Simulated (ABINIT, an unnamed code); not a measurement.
# AlAs (F-43m): third-order response, part 3 of 3

Wanted: vibrational spectra of AlAs (F-43m) from linear and non-linear response.

ABINIT 10.8.3; DFT LDA, scalar-relativistic, plane waves, PseudoDojo norm-conserving pseudopotentials.

So far. Step 5 (Zone-centre response): The acoustic modes at Γ come out as far as 1.4 cm⁻¹ from zero, where they should vanish, a small numerical error; the Born charges miss their sum rule by 0.082 e, too much: mesh or cutoff is short for the field response. Step 6 (Modes with the sum rule): Before neutrality was imposed the Born charges missed it by 0.082 e, so ε₀, the LO modes and the intensities above are not converged in mesh or cutoff.

## 7. A second program

A second program on the same cell, potentials, cutoff and meshes tests the implementation of the phonon response, not its convergence. Its field response is summed in its own way.

This step: DFT LDA, scalar-relativistic, plane waves, PseudoDojo norm-conserving pseudopotentials (unnamed code).

Contents of input.yaml:

```yaml
crystal:
  lattice:
    - [0.0, 2.8132765387, 2.8132765387]
    - [2.8132765387, 0.0, 2.8132765387]
    - [2.8132765387, 2.8132765387, 0.0]
  atoms:
    - { symbol: Al, position: [0.0, 0.0, 0.0] }
    - { symbol: As, position: [0.25, 0.25, 0.25] }
kpoints:
  mp_grid: { grid: [8, 8, 8] }
hamiltonian:
  xc: lda
  pseudopotentials: { kind: nc, accuracy: standard }
scf:
  occupations: { method: fixed }
output:
  eigenvalues: true
basis:
  ecutwfc: 925.187
phonons:
  method: dfpt
  dielectric: true
  rigid_motions: translations
  raman: true
```

Started as:

```console
dft run input.yaml --threads 8 --pin off --max-ram 16384MiB --backend cpu --events-out ev --progress --plain --runs-dir out
```

Log:

```text
Warning: basis.ecutwfc = 925.187 eV is below the records' recommended 1088.45545 eV, and the density's cutoff is lower with it unless basis.ecutrho_ratio is high enough to keep the records' density cutoff: compare with a run at a higher cutoff
Engine: dft, aarch64-unknown-linux-gnu
Pseudopotentials: kind: nc
Pseudopotential: Al, nc, valence charge 3, recommended cutoff 598.650497 eV (normal), Al.nc.paw (PseudoDojo's, or run here from an input of PseudoDojo's; its table is named by hamiltonian.pseudopotentials.accuracy)
Pseudopotential: As, nc, valence charge 15, recommended cutoff 1088.45545 eV (normal), As.nc.paw (PseudoDojo's, or run here from an input of PseudoDojo's; its table is named by hamiltonian.pseudopotentials.accuracy)
Functional definition: SPW92
  exchange = slater_x
  correlation = pw_c
Crystal: 2 atoms, lattice volume = 44.531 Å³
Basis set: ecut = 925.187 eV, 2741 PW (Γ), exchange–correlation on 80×80×80 points (8 copies of the dense FFT grid, shifted against one another)
Bands: 13, of which v1, the nominal top of the filled ones, is band 9 counted from 1 (8 counted from 0)
Symmetry: 24 space group operations
k-points: 95 of 512 (irreducible under 4 space group operations, time reversal used)
Non-local potential: Al, projectors of the file, l = 0: 2, l = 1: 2, l = 2: 2
Non-local potential: As, projectors of the file, l = 0: 2, l = 1: 2, l = 2: 2
Initial density: superposition of atomic densities (chi_scale 0.1, normalization cell, long waves kept (reshape's long-wave potential 0.00 eV rms))
Initial wavefunctions: pseudopotential atomic-orbital guess
Functional: x = slater, c = lda
SCF iter   1: F=—  HF=-2948.964079 eV  |F-HF|=—  |Δ(HF+E_count)|=         —  Δρ=3.91e-2  dr2=6.91e-1  ethr=3.10e-3  ⟨swp⟩=5.0  Hψ=6474  notcnv=0  defer=178
preconditioner: auto → none  [insulator: Δε(μ)=1.820 eV  Ē_g=10.198 eV  n_scr=14 (ndim 8)  ℏωp=15.7 eV  f_vac=0.000  ε∞_Penn≈3.4]
SCF iter   2: F=—  HF=-2948.774608 eV  |F-HF|=—  |Δ(HF+E_count)|=   1.89e-1  Δρ=1.64e-2  dr2=8.96e-2  ethr=3.10e-3  ⟨swp⟩=2.0  Hψ=2199  notcnv=0  defer=176
SCF iter   3: F=—  HF=-2948.754310 eV  |F-HF|=—  |Δ(HF+E_count)|=   2.03e-2  Δρ=3.99e-3  dr2=5.95e-3  ethr=4.98e-4  ⟨swp⟩=3.0  Hψ=2292  notcnv=0  defer=180
SCF iter   4: F=—  HF=-2948.752771 eV  |F-HF|=—  |Δ(HF+E_count)|=   1.54e-3  Δρ=1.02e-3  dr2=1.35e-4  ethr=3.31e-5  ⟨swp⟩=2.1  Hψ=1753  notcnv=0  defer=184
SCF iter   5: F=—  HF=-2948.752748 eV  |F-HF|=—  |Δ(HF+E_count)|=   2.37e-5  Δρ=4.75e-5  dr2=4.59e-7  ethr=7.48e-7  ⟨swp⟩=2.8  Hψ=2174  notcnv=0  defer=180
SCF iter   6: F=—  HF=-2948.752748 eV  |F-HF|=—  |Δ(HF+E_count)|=   1.56e-7  Δρ=8.36e-6  dr2=8.80e-9  ethr=2.55e-9  ⟨swp⟩=2.7  Hψ=2177  notcnv=0  defer=180
SCF iter   7: F=-2948.752748 eV  HF=-2948.752748 eV  |F-HF|=2.91e-11  |Δ(HF+E_count)|=   1.33e-9  Δρ=5.38e-7  dr2=5.67e-11  ethr=1.00e-12  ⟨swp⟩=9.8  Hψ=10128  notcnv=0
SCF 1 converged in 7 iterations: F = -2948.752748 eV  dr2 = 5.67e-11
DFPT response loops at Γ: preconditioner auto → none (the input reference at scf.mixing.eps_inf says where Resta's filter doesn't serve); β = 0.50; Broyden in place of MSR1
── the response to a field inside a basis, on 10×10×10 k-points: an SCF that follows is theirs, and a resumed run solves both again ──
Bands: 10, of which v1, the nominal top of the filled ones, is band 9 counted from 1 (8 counted from 0)
k-points: 110
Initial density: handed on by an earlier stage of this run
Initial wavefunctions: pseudopotential atomic-orbital guess (no wavefunctions were taken with the density)
Eigensolver: Dense (110 Hₖ)
SCF iter   1: F=—  HF=-2948.873487 eV  |F-HF|=—  |Δ(HF+E_count)|=         —  Δρ=5.07e-3  dr2=1.57e-3  ethr=1.00e-1
preconditioner: auto → none  [insulator: Δε(μ)=1.472 eV  Ē_g=7.724 eV  n_scr=14 (ndim 8)  ℏωp=15.7 eV  f_vac=0.002  ε∞_Penn≈5.2]
SCF iter   2: F=—  HF=-2948.872680 eV  |F-HF|=—  |Δ(HF+E_count)|=   8.07e-4  Δρ=2.08e-3  dr2=1.89e-4  ethr=8.73e-6
SCF iter   3: F=—  HF=-2948.872583 eV  |F-HF|=—  |Δ(HF+E_count)|=   9.71e-5  Δρ=3.66e-4  dr2=7.04e-6  ethr=1.05e-6
SCF iter   4: F=—  HF=-2948.872581 eV  |F-HF|=—  |Δ(HF+E_count)|=   1.96e-6  Δρ=1.05e-4  dr2=4.99e-7  ethr=3.91e-8
SCF iter   5: F=—  HF=-2948.872581 eV  |F-HF|=—  |Δ(HF+E_count)|=   1.45e-7  Δρ=7.38e-6  dr2=2.48e-9  ethr=2.77e-9
SCF iter   6: F=-2948.872581 eV  HF=-2948.872581 eV  |F-HF|=4.55e-12  |Δ(HF+E_count)|=  7.19e-11  Δρ=7.25e-7  dr2=4.55e-11  ethr=1.38e-11
SCF 1 converged in 6 iterations: F = -2948.872581 eV  dr2 = 4.55e-11
DFPT response loops at Γ: mixed as the last ones told, above
DFPT response loops at Γ: mixed as the last ones told, above
WARN: field response: ε∞ stands inside a basis, on 10×10×10 points; the force constants stand on the 8×8×8 k-mesh, whose period is 11.24 times the interband length at k = (0.0000, 0.0000, 0.0000), direct gap 1.980 eV, under 14: take them and everything formed from them as unconverged, and compare with a denser kpoints.mp_grid
SCF converged after 7 iterations
Free energy (F): -2948.752748 eV
Harris-Foulkes:  -2948.752748 eV  (|F-HF|=2.91e-11)
Internal energy: -2948.752748 eV  (E = F + TS)
E sigma→0 (E₀):  -2948.752748 eV
Fermi energy:    6.450339 eV
--- Per-component energies (eV) ---
  E_band       = -267.869022
  E_kinetic    = 2090.274671
  E_local      = -2551.868231  (includes V_loc(G=0)·N_el)
  E_nonlocal   = -1369.132677
  E_hartree    = 1013.776052
  E_xc         = -666.602280
  E_vxc        = -464.694570  (∫ρ·V_xc dr)
  E_ewald      = -1465.200283
  E_smearing   = -0.000000  (= −TS)
  E_closure    = -0.000000  (closes the sum)
  Σ components = -2948.752748   (vs F -2948.752748, Δ=0.00e0)
--- Band table (eV; the first three rows and the last of 95) ---
  k-point 0: bands = [... 5 lower, -5.5692, 6.4503, 6.4503, 6.4503, 8.4303, 10.7515, 10.7515, 10.7515]
  k-point 1: bands = [... 5 lower, -5.4139, 4.9879, 6.2867, 6.2867, 9.2003, 11.0356, 11.0356, 11.1392]
  k-point 2: bands = [... 5 lower, -4.9827, 3.0001, 5.9647, 5.9647, 9.0167, 11.3746, 11.3746, 12.8787]
  k-point 94: bands = [... 5 lower, -3.5347, 1.3070, 3.1891, 3.5561, 10.7244, 12.1168, 12.1429, 12.4736]
--- Phonons (Γ-DFPT): 2 representative perturbations + reference, on 95 of 512 k-points (Σ response iterations 6) ---
  k mesh reduced under 4 symmetry operations, with k and −k counted as one. Each operation leaves every solved perturbation unchanged. A smaller set is not considered because the run solves the response to a homogeneous field
  ASR residual: 9.111e-4 → 0.000e0 eV/Å²; symmetrization residual: 2.063e-5 eV/Å²
  ASR residual per site (eV/Å²): 1.06e-4 9.11e-4
  Γ frequencies (cm⁻¹): 0.00 0.00 0.00 358.41 358.41 358.41
  ε∞ (high-frequency dielectric tensor):
        9.399224    -0.000000     0.000000
       -0.000000     9.399224     0.000000
        0.000000     0.000000     9.399224
  ε⁰ (static dielectric tensor: ions relaxed, cell fixed):
       11.371134    -0.000000     0.000000
       -0.000000    11.371134    -0.000000
        0.000000    -0.000000    11.371134
  ε⁰ − ε∞ (ionic part):
        1.971911    -0.000000     0.000000
       -0.000000     1.971911    -0.000000
        0.000000    -0.000000     1.971911
  softest optical mode at Γ: 358.41 cm⁻¹; the repairs (sum rule, projections) moved no ω² at Γ by more than (2.13 cm⁻¹)²
  Born effective charges Z* (e; rows j = field, columns β = displacement):
    site 0:
         2.13249    0.00000    0.00000
        -0.00000    2.13249   -0.00000
         0.00000    0.00000    2.13249
    site 1:
        -2.13249   -0.00000   -0.00000
         0.00000   -2.13249    0.00000
        -0.00000   -0.00000   -2.13249
  Z* charge neutrality: 1.095e-3 e pre-enforcement
  solved inside a basis spanned on kpoints, on 10×10×10 k-points transformed towards the longest dipole: ε∞ is read to err by 3.0e-2, Z* by 1.7e-2 e (field_mesh: kpoints solves on kpoints); Z* is corrected for what the basis lacks
  Raman tensors (in the event stream and the table raman_tensors.tsv): an entry may err by 1.8e-2 Å², one of the second-order susceptibility by 1.6e-1 pm/V (basis, points and sum rule); their sum over the sites missed zero by 2.819e-4 Å² ahead of its enforcement
  optical modes at Γ without the LO–TO term, one row a degenerate level:
      ω (cm⁻¹)  modes    IR ((D/Å)²/amu)  static Raman (Å⁴/amu)  depolarisation
        358.41      3            15.8662               213.5533           0.750
  optical modes at Γ + LO–TO along q̂ = [1.0000, 0.0000, 0.0000]:
      ω (cm⁻¹)  modes    IR ((D/Å)²/amu)  static Raman (Å⁴/amu)  depolarisation
        358.41      2            10.5774               142.3689           0.750
        394.22      1             5.2887               176.7181           0.750
  optical modes at Γ + LO–TO along q̂ = [0.0000, 1.0000, 0.0000]:
      ω (cm⁻¹)  modes    IR ((D/Å)²/amu)  static Raman (Å⁴/amu)  depolarisation
        358.41      2            10.5774               142.3689           0.750
        394.22      1             5.2887               176.7181           0.750
  optical modes at Γ + LO–TO along q̂ = [0.0000, 0.0000, 1.0000]:
      ω (cm⁻¹)  modes    IR ((D/Å)²/amu)  static Raman (Å⁴/amu)  depolarisation
        358.41      2            10.5774               142.3689           0.750
        394.22      1             5.2887               176.7181           0.750
```

It took 50 s on 8 threads of Arm Neoverse V2, shared host; peak memory 1.5 GiB.

This step gave:

| Item | Value |
| --- | --- |
| sum-rule residual before enforcement | 9.11e-4 eV/Å² |
| miss of the charge sum rule | 0.001095 e |
| estimated error of the dielectric tensor | 0.02965 |
| estimated error of the Born charges | 0.01666 e |
| mean high-frequency dielectric constant | 9.399 |
| largest Born charge in size (third of the trace) | 2.132 e |
| mean static dielectric constant | 11.37 |
| highest mode moved by the LO-TO term | 394.2 cm⁻¹ |

Transverse modes. Lines of the infrared spectrum (strongest = 100):

```csv
position (cm⁻¹),label,"IR intensity ((D/Å)²/amu), degenerate modes summed, relative"
358,T2,100
```

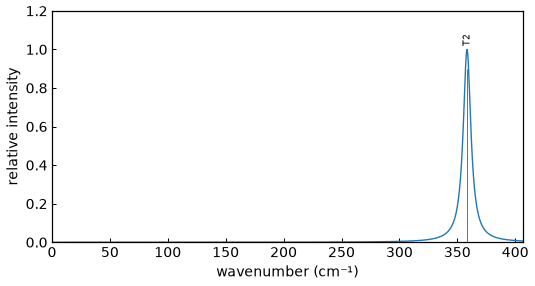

The infrared spectrum, broadened with Lorentzians of width 8 cm⁻¹; bars mark the lines.

Activity x (w_L - w)^4 (n + 1)/w, 532 nm, 300 K. Raman lines, with heights relative to the strongest:

```csv
position (cm⁻¹),label,"Stokes intensity, strongest 100"
358,T2,100
```

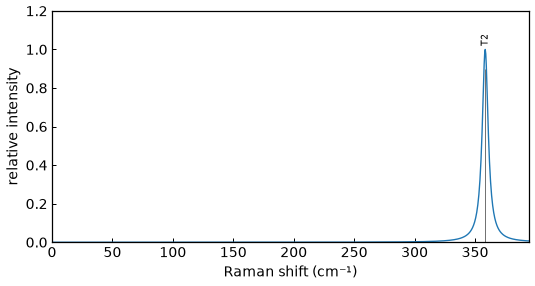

The Raman spectrum, broadened with Lorentzians of width 6 cm⁻¹; bars mark the lines.

The log warns that the force constants on this k mesh are to be taken as unconverged.

## 8. Side by side: ABINIT PseudoDojo and the unnamed code, PseudoDojo

Numbers from this step:

- root-mean-square difference: 0 cm⁻¹
- largest difference: 0 cm⁻¹

Frequencies side by side, by row:

```csv
q (reciprocal lattice),mode,ABINIT PseudoDojo (cm⁻¹),"unnamed code, PseudoDojo (cm⁻¹)"
0 0 0,1,0,0
0 0 0,2,0,0
0 0 0,3,0,0
0 0 0,4,358.4,358.4
0 0 0,5,358.4,358.4
0 0 0,6,358.4,358.4
```

The two runs side by side. Further quantities:

```csv
quantity,ABINIT PseudoDojo,"unnamed code, PseudoDojo"
mean ε∞,9.964,9.399
"largest Born charge in size (e; the first before, the second after the charge sum rule)",2.198,2.132
summed IR intensity ((D/Å)²/amu),16.24,15.87
summed Raman activity (Å⁴/amu),285.6,213.6
```

At the zone centre the largest difference (acoustic modes at Γ apart) is 0.003 % of the highest mode; the summed Raman activity differs by 34 %.

## 9. Summary of results

- space group after relaxation: F-43m
- volume per atom: 22.3 Å³
- highest optical zone-centre mode (no LO-TO term): 358.4 cm⁻¹
- highest mode moved by the LO-TO term (probably not converged in the k mesh): 393.0 cm⁻¹
- mean high-frequency dielectric constant (probably not converged in the k mesh): 9.96
- largest Born charge in size (third of the trace) (probably not converged in the k mesh): 2.20 e
- mean static dielectric constant (probably not converged in the k mesh): 12.0
- imaginary optical modes at the zone centre (no q mesh in this session): none
- largest difference from the unnamed code, PseudoDojo: 0 cm⁻¹

In words: The largest Raman activity of AlAs (F-43m) lies at 358 cm⁻¹ and the strongest infrared line at 358 cm⁻¹ (transverse modes). At the LDA level the optical modes of AlAs (F-43m) at the zone centre (no LO-TO term) lie at 358 cm⁻¹. The base run prints -11 GPa, mostly the error of a finite basis; the relaxation, with a smoothed cutoff, had brought the cell to rest. An error of this size shows a cutoff that is short for these files. Along the directions run, the highest mode that the macroscopic field moves lies at 393 cm⁻¹. Lattice motion raises the mean dielectric constant from 9.964 to 11.98. The Born charges miss their sum rule by 0.082 e, a sign that the k mesh or the cutoff is short for the field response. The Raman intensities rest on static tensors of the transverse modes; green light lies near or above this gap, where resonance changes them. ε∞, the Born charges and what follows from them are probably not converged in the k mesh. The Lyddane-Sachs-Teller relation holds: (ωLO/ωTO)² is 1.20 and ε₀/ε∞ is 1.20. ABINIT PseudoDojo and the unnamed code, PseudoDojo agree to 0.01 cm⁻¹ (0.003 % of the highest mode compared) on all solved modes but the acoustic ones at Γ, without the LO-TO term. The highest LO mode, which hangs on the field response, is 393 against 394 cm⁻¹. The mean ε∞ is 9.964 against 9.399: the first is summed on the ground state's k mesh, while the unnamed code refines the mesh of its field response. These are harmonic frequencies at zero temperature: anharmonic shifts and linewidths and thermal expansion are left out. The unnamed code warns that the cutoff lies 15 % under the one recommended for these files; agreement at one cutoff is not convergence. The unnamed code's log warns that force constants on this k mesh are to be taken as unconverged, an error that the frequencies of both programs share.

[Host names and launcher messages were left out of these logs when they were recorded.]

[Logs are printed without paths, hosts, clocks, repeated set-up lines and the standing remarks that a program may print on its own settings, such as how far it seeks lower states.]

[Hosts, paths, dates, database ids (printed as entryN), source tags and the programs' standing remarks are cut or masked in the printed files.]
